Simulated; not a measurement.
Single-point calculation of WSe₂ (part 1 of 2)

System: WSe₂ (slab, 15 atoms in the cell).
Method: DFT r2SCAN, scalar-relativistic, plane waves, PAW, no spin polarisation.

The structure derives from an entry of the Crystallography Open Database. It belongs to a series of runs on one base structure; here: functional: r2scan.

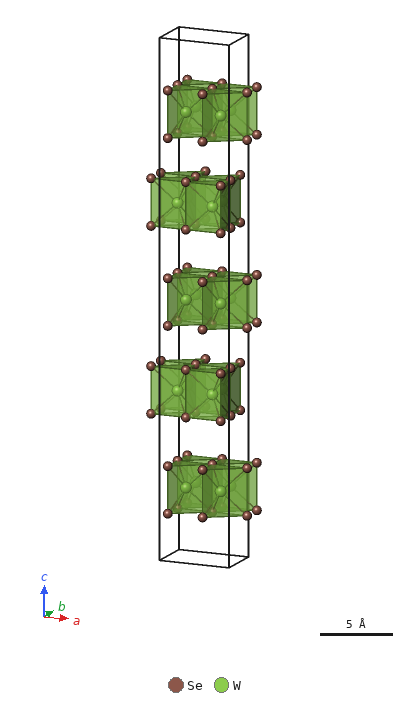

Fig. 1: The input geometry (polyhedral view of the 2 × 2 repeat of the cell, with the vacuum cut short, seen slightly off an axis; polyhedra are completed across the faces of the cell). An atom can appear more than once, as a periodic image.

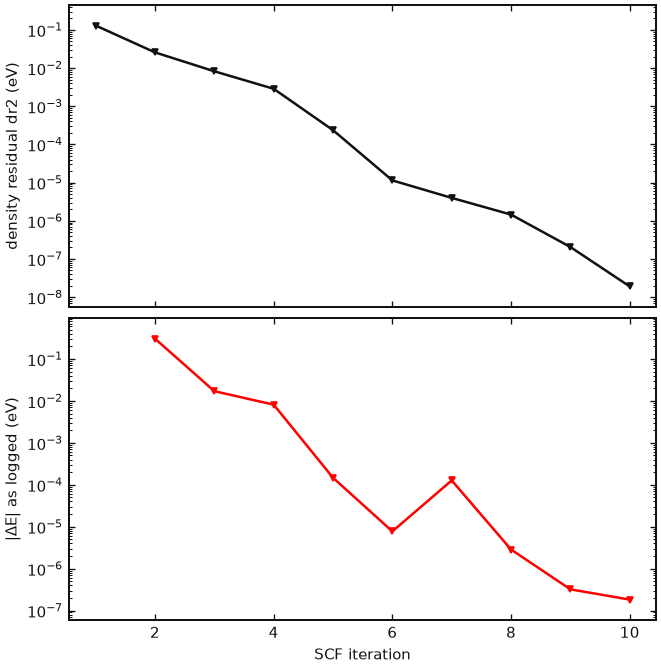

Fig. 2: Convergence of the self-consistent field: density residual dr2 and size of the energy change against the SCF iteration. The residual falls at every step.

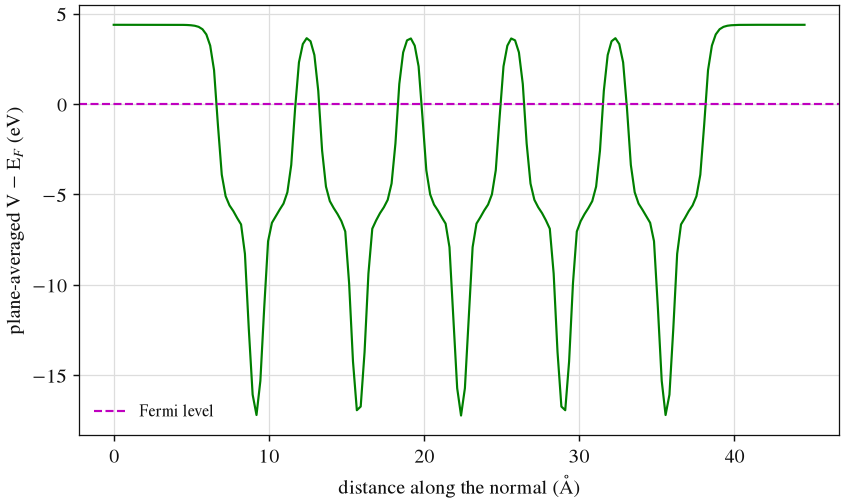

Fig. 3: Plane average of the electrostatic potential energy of an electron across the cell, from the Fermi level. The vacuum level lies 4.39 eV above the Fermi level.

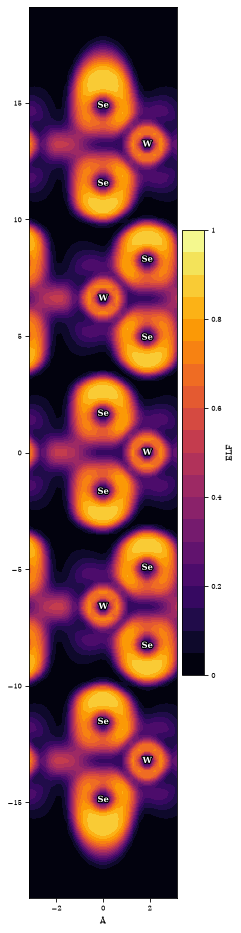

Fig. 4: ELF on the (110) plane of the calculation cell, a cut from vacuum to vacuum. Atoms in the plane: Se and W. W–Se (2.52 Å): the ELF is about 0.55 at the midpoint. The strong features right at W lie inside the PAW spheres (semicore, d or f shells) and say nothing about bonding. Core electrons are frozen (PAW), so the fields are smoothed inside the atomic spheres.

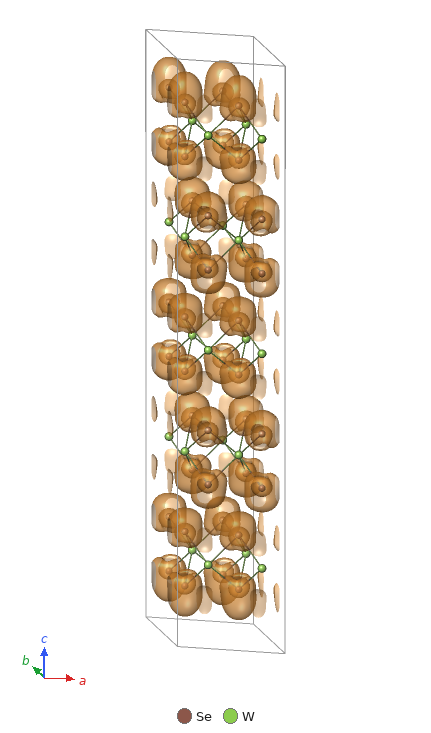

Fig. 5: Isosurface of the electron localisation function at 0.7 (orange), seen slightly off an axis. Core shells and regions of very low density are left out. Sticks mark near contacts. Along the contacts the grid gives the following. W–Se (2.52 Å): the ELF is about 0.55 at the midpoint.

The input that produced these results follows, with the program's output.

### Input
```yaml
crystal:
  lattice:
    - [3.2711504003, 0.0, 0.0]
    - [-1.6355752001, 2.8328993462, 0.0]
    - [0.0, 0.0, 44.7891756116]
  atoms:
    - { symbol: Se, position: [0.3333333333, 0.6666666667, 0.1674511731] }
    - { symbol: W, position: [0.6666666667, 0.3333333333, 0.2048244753] }
    - { symbol: Se, position: [0.3333333333, 0.6666666667, 0.2421977774] }
    - { symbol: Se, position: [0.6666666667, 0.3333333333, 0.3150389355] }
    - { symbol: W, position: [0.3333333333, 0.6666666667, 0.3524122376] }
    - { symbol: Se, position: [0.6666666667, 0.3333333333, 0.3897855398] }
    - { symbol: Se, position: [0.3333333333, 0.6666666667, 0.4626266978] }
    - { symbol: W, position: [0.6666666667, 0.3333333333, 0.5] }
    - { symbol: Se, position: [0.3333333333, 0.6666666667, 0.5373733022] }
    - { symbol: Se, position: [0.6666666667, 0.3333333333, 0.6102144602] }
    - { symbol: W, position: [0.3333333333, 0.6666666667, 0.6475877624] }
    - { symbol: Se, position: [0.6666666667, 0.3333333333, 0.6849610645] }
    - { symbol: Se, position: [0.3333333333, 0.6666666667, 0.7578022226] }
    - { symbol: W, position: [0.6666666667, 0.3333333333, 0.7951755247] }
    - { symbol: Se, position: [0.3333333333, 0.6666666667, 0.8325488269] }
basis:
  ecutwfc: 500
kpoints:
  mp_grid: { grid: [9, 9, 1] }
hamiltonian:
  xc: r2scan
scf:
  occupations: { method: gaussian, width: 0.05 }
output:
  forces: true
  stress: true
  eigenvalues: true
  write_density: true
  write_potential: true
  elf: true
  volumetric_format: npy
efield:
  axis: 3
  dipole_correction: true
  ramp_width: 0.04
```

Launched with:
```bash
dft run input.yaml --threads 2 --pin off --max-ram 5120MiB --backend cpu --events-out ev --progress --plain --runs-dir out
```

### Log
```
Engine: dft, x86_64-unknown-linux-gnu
Pseudopotentials: kind: paw
Pseudopotential: Se, paw, valence charge 16, recommended cutoff 500 eV (meta_gga), Se.paw
Pseudopotential: W, paw, valence charge 14, recommended cutoff 500 eV (meta_gga), W.paw
Functional definition: r2SCAN
  parameter k0 = 0.174
  parameter k1 = 0.065
  parameter a1 = 4.9479
  exchange = r2scan_x(k0 = k0, k1 = k1, a1 = a1)
  correlation = r2scan_c
Crystal: 15 atoms, lattice volume = 415.054 Å³
Basis set: ecut = 500 eV, 10381 PW (Γ), exchange–correlation on 96×96×1440 points (64 copies of the dense FFT grid, shifted against one another)
Bands: 138, of which v1, the nominal top of the filled ones, is band 115 counted from 1 (114 counted from 0)
Symmetry: 6 space group operations
k-points: 12 of 81 (time reversal used)
Non-local potential: Se, projectors of the file, l = 0: 2, l = 1: 2, l = 2: 3, l = 3: 1
Non-local potential: W, projectors of the file, l = 0: 3, l = 1: 2, l = 2: 2, l = 3: 1
PAW form: soft (Blöchl's): semilocal exchange-correlation on the pseudo side does not see the compensation charge
PAW frozen core: Se, regenerated for the run's functional (the file was generated under x = pbe(κ = 0.804, μ = 0.2195149727645171), c = pbe(β = 0.06672455060314922))
PAW frozen core: W, regenerated for the run's functional (the file was generated under x = pbe(κ = 0.804, μ = 0.2195149727645171), c = pbe(β = 0.06672455060314922))
PAW one-centre angular grid: Se, 590 points (default); XC on 160 Gauss nodes
PAW one-centre angular grid: W, 590 points (default); XC on 160 Gauss nodes
Initial density: superposition of atomic densities (neutral atoms: chi_scale 0, normalization atom), corrected by the library's trained network
Initial wavefunctions: pseudopotential atomic-orbital guess
Functional: x = r2scan, c = r2scan; τ floored in thin density (d = 2e-4 eV/Å³)
```

The r2SCAN single point behind this (15 atoms in its input) took 51 s of wall time on 2 threads of Intel Xeon 6975P-C (Granite Rapids), with a peak memory of 2 GiB. The host was shared, and the program was a development build.
